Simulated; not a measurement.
# Collinear magnetic orders of CrFeCoNi, part 2 of 2

A self-consistent run ends on one state, which hangs on the start. Several orders of CrFeCoNi are therefore started and their energies compared.

Plane-wave spin-polarised DFT; first run at PBEsol; each input names its own settings.

So far. Step 2 (Start 1: ferro ++++++++): The run ends ferrimagnetic, with moments up to 1.79 μB; some typed moments turned over. Step 3 (Start 2: antiferro +−−++−+−): The run ends ferrimagnetic, with moments up to 1.79 μB; some typed moments turned over.

**4. Run 3 (antiferro q=(0,1/2,0) +−+−+−+−+−+−+−+−)**

Level of this step: PBEsol; plane-wave spin-polarised DFT, collinear, default PAW files, self-consistent single point.

Wavevectors q are in fractions of the reciprocal vectors of the first cell as typed.

This order needs a doubled cell of 16 atoms.

File input.yaml:

```yaml
crystal:
  lattice:
    - [4.37047, 0.0, 0.0]
    - [0.0, 8.025132, 0.0]
    - [-0.032491, 0.0, 5.040126]
  atoms:
    - { symbol: Cr, position: [0.302737, 0.0, 0.373724], spin: 2.5 }
    - { symbol: Cr, position: [0.302737, 0.5, 0.373724], spin: -2.5 }
    - { symbol: Cr, position: [0.629626, 0.25, 0.876125], spin: 2.5 }
    - { symbol: Cr, position: [0.629626, 0.75, 0.876125], spin: -2.5 }
    - { symbol: Fe, position: [0.136183, 0.25, 0.618006], spin: 2.8 }
    - { symbol: Fe, position: [0.136183, 0.75, 0.618006], spin: -2.8 }
    - { symbol: Fe, position: [0.79351, 0.0, 0.623286], spin: 2.8 }
    - { symbol: Fe, position: [0.79351, 0.5, 0.623286], spin: -2.8 }
    - { symbol: Co, position: [0.63743, 0.25, 0.369153], spin: 2.0 }
    - { symbol: Co, position: [0.63743, 0.75, 0.369153], spin: -2.0 }
    - { symbol: Co, position: [0.130749, 0.25, 0.120053], spin: 2.0 }
    - { symbol: Co, position: [0.130749, 0.75, 0.120053], spin: -2.0 }
    - { symbol: Ni, position: [0.802215, 0.0, 0.125789], spin: 1.0 }
    - { symbol: Ni, position: [0.802215, 0.5, 0.125789], spin: -1.0 }
    - { symbol: Ni, position: [0.296887, 0.0, 0.87595], spin: 1.0 }
    - { symbol: Ni, position: [0.296887, 0.5, 0.87595], spin: -1.0 }
magnetization:
  spin_polarized: true
kpoints:
  mp_grid: { grid: [8, 5, 8] }
hamiltonian:
  xc: pbesol
scf:
  occupations: { method: fermi_dirac, width: 0.05 }
checkpoint:
  write: ground.run
  compress: false
  write_wavefunctions: false
  write_every: 100000
```

The run is started by

```console
> dft run input.yaml --threads 4 --pin off --max-ram 8192MiB --backend cpu --events-out ev --progress --plain --runs-dir out
```

Numbers of over 12 decimals in the logs are rounded to 6 here.

The log of the run:

```text
Engine: dft, x86_64-unknown-linux-gnu
Pseudopotentials: kind: paw
Pseudopotential: Cr, paw, valence charge 14, recommended cutoff 420 eV (normal), Cr.paw
Pseudopotential: Fe, paw, valence charge 16, recommended cutoff 420 eV (normal), Fe.paw
Pseudopotential: Co, paw, valence charge 17, recommended cutoff 420 eV (normal), Co.paw
Pseudopotential: Ni, paw, valence charge 18, recommended cutoff 420 eV (normal), Ni.paw
Functional definition: PBEsol
  exchange = pbesol_x
  correlation = pbesol_c
Crystal: 16 atoms, lattice volume = 176.775 Å³
[...]
SCF iter  10: F=—  HF=-74783.407070 eV  |F-HF|=—  |Δ(HF+E_count)|=   2.51e-3  Δρ=1.21e-3 (↑1.21e-3 ↓1.21e-3)  dr2=9.31e-3  dr2_m=9.40e-5  M=0.000 μB ∫|m|=9.595 μB  β_m=0.81  ethr=2.74e-6  ⟨swp⟩=2.0  Hψ=37982  notcnv=0  defer=3434
SCF iter  11: F=—  HF=-74783.407515 eV  |F-HF|=—  |Δ(HF+E_count)|=   4.45e-4  Δρ=6.93e-4 (↑6.93e-4 ↓6.93e-4)  dr2=2.11e-3  dr2_m=6.00e-5  M=0.000 μB ∫|m|=9.591 μB  β_m=0.66  ethr=2.74e-6  ⟨swp⟩=2.0  Hψ=40691  notcnv=0  defer=3436
Error: SIGTERM received: cancelled by the caller after 11 completed SCF iterations
```

The job ended after 4.9 min (4 threads of Intel Xeon Platinum 8259CL at 2.50GHz (Skylake/Cascade Lake), shared host; peak memory 5.1 GiB).

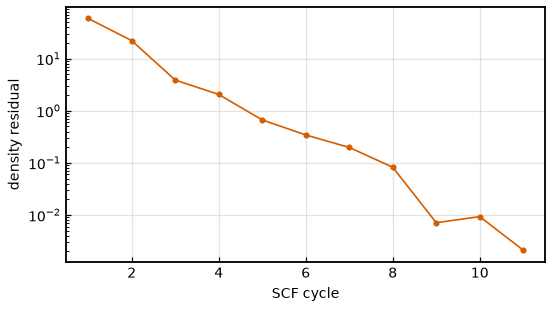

Residual by cycle in this run.

The run was cut off at its time limit.

After 11 cycles the residual stands at 0.0021.

The program's message: “Error: SIGTERM received: cancelled by the caller after 11 completed SCF iterations”

**5. Run 4 (antiferro q=(1/2,0,0) +−−++−−+−++−−+−+)**

This order needs a doubled cell of 16 atoms.

File input.yaml:

```yaml
crystal:
  lattice:
    - [8.74094, 0.0, 0.0]
    - [0.0, 4.012566, 0.0]
    - [-0.032491, 0.0, 5.040126]
  atoms:
    - { symbol: Cr, position: [0.1513685, 0.0, 0.373724], spin: 2.5 }
    - { symbol: Cr, position: [0.6513685, 0.0, 0.373724], spin: -2.5 }
    - { symbol: Cr, position: [0.314813, 0.5, 0.876125], spin: -2.5 }
    - { symbol: Cr, position: [0.814813, 0.5, 0.876125], spin: 2.5 }
    - { symbol: Fe, position: [0.0680915, 0.5, 0.618006], spin: 2.8 }
    - { symbol: Fe, position: [0.5680915, 0.5, 0.618006], spin: -2.8 }
    - { symbol: Fe, position: [0.396755, 0.0, 0.623286], spin: -2.8 }
    - { symbol: Fe, position: [0.896755, 0.0, 0.623286], spin: 2.8 }
    - { symbol: Co, position: [0.318715, 0.5, 0.369153], spin: -2.0 }
    - { symbol: Co, position: [0.818715, 0.5, 0.369153], spin: 2.0 }
    - { symbol: Co, position: [0.0653745, 0.5, 0.120053], spin: 2.0 }
    - { symbol: Co, position: [0.5653745, 0.5, 0.120053], spin: -2.0 }
    - { symbol: Ni, position: [0.4011075, 0.0, 0.125789], spin: -1.0 }
    - { symbol: Ni, position: [0.9011075, 0.0, 0.125789], spin: 1.0 }
    - { symbol: Ni, position: [0.1484435, 0.0, 0.87595], spin: -1.0 }
    - { symbol: Ni, position: [0.6484435, 0.0, 0.87595], spin: 1.0 }
magnetization:
  spin_polarized: true
kpoints:
  mp_grid: { grid: [4, 10, 8] }
hamiltonian:
  xc: pbesol
scf:
  occupations: { method: fermi_dirac, width: 0.05 }
checkpoint:
  write: ground.run
  compress: false
  write_wavefunctions: false
  write_every: 100000
```

The log of the run:

```text
Engine: dft, x86_64-unknown-linux-gnu
Pseudopotentials: kind: paw
Pseudopotential: Cr, paw, valence charge 14, recommended cutoff 420 eV (normal), Cr.paw
Pseudopotential: Fe, paw, valence charge 16, recommended cutoff 420 eV (normal), Fe.paw
Pseudopotential: Co, paw, valence charge 17, recommended cutoff 420 eV (normal), Co.paw
Pseudopotential: Ni, paw, valence charge 18, recommended cutoff 420 eV (normal), Ni.paw
Functional definition: PBEsol
  exchange = pbesol_x
  correlation = pbesol_c
Crystal: 16 atoms, lattice volume = 176.775 Å³
[...]
SCF iter  16: F=—  HF=-74783.497792 eV  |F-HF|=—  |Δ(HF+E_count)|=   4.55e-5  Δρ=3.07e-4 (↑3.07e-4 ↓3.07e-4)  dr2=2.93e-4  dr2_m=4.16e-5  M=0.000 μB ∫|m|=11.245 μB  β_m=0.71  ethr=4.39e-8  ⟨swp⟩=2.0  Hψ=33362  notcnv=0  defer=2358
SCF iter  17: F=—  HF=-74783.497734 eV  |F-HF|=—  |Δ(HF+E_count)|=   5.80e-5  Δρ=1.10e-4 (↑1.10e-4 ↓1.10e-4)  dr2=3.98e-5  dr2_m=6.06e-6  M=0.000 μB ∫|m|=11.249 μB  β_m=0.65  ethr=4.39e-8  ⟨swp⟩=2.0  Hψ=32030  notcnv=0  defer=2358
Error: SIGTERM received: cancelled by the caller after 17 completed SCF iterations
```

Wall time 4.8 min (4 threads); peak memory 4.1 GiB.

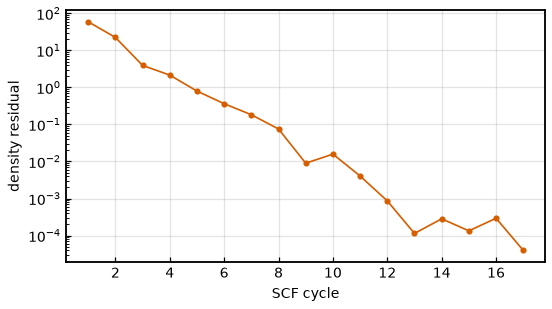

Residual by cycle in this run.

The run was cut off at its time limit.

After 17 cycles the residual stands at 4.0e-5.

The program's message: “Error: SIGTERM received: cancelled by the caller after 17 completed SCF iterations”

**6. The states side by side**

Lowest of the starts tried; no proof of the ground state; magnetic atoms are those with over 0.25 μB in the lowest state with moments; «order kept» is no where a typed moment turned over or fell under 0.15 μB. Ranking, by row:

```
       typed order    final state  order kept  energy over the lowest (meV an atom)  energy (meV a magnetic atom)  largest moment (μB)  net moment (μB a cell)  atoms
antiferro +--++-+-  ferrimagnetic          no                                     0                             0                1.794                  -2.449      8
    ferro ++++++++  ferrimagnetic          no                                     0                             0                1.794                   2.449      8
```

**7. Summary of results**

* lowest state found: ferrimagnetic (typed antiferro +−−++−+−)
* largest site moment in that state: 1.79 μB
* net moment a cell in that state: -2.45 μB

What this shows: Of the runs that finished, the ferrimagnetic state from the start «antiferro +−−++−+−» lies lowest, with moments up to 1.79 μB. Not in the ranking, since the run did not finish: «antiferro q=(0,1/2,0) +−+−+−+−+−+−+−+−» and «antiferro q=(1/2,0,0) +−−++−−+−++−−+−+».

Caveats: Only free energies at a smearing of 0.05 eV are compared; with states at the Fermi level the differences shift at zero width. Only 1 distinct end states were reached, which is no proof of the ground state: further patterns and wavevectors are not in the ranking. The cell is a computed entry of a database, at its computed volume; whether it is the phase that this substance takes at low temperature was not checked, so the results belong to this structure alone.

[Logs and program files are shortened in this print: banners, set-up blocks, solver, clock and traceback lines can be left out without a mark of their own.]

[Logs are printed without paths, hosts, clocks, repeated set-up lines and the standing remarks that a program may print on its own settings, such as how far it seeks lower states.]

[Hosts, paths, dates, database ids (printed as entryN), source tags and the programs' standing remarks are cut or masked in the printed files.]

[Where a cell is said to come from a database of computed structures, the database is the Materials Project.]
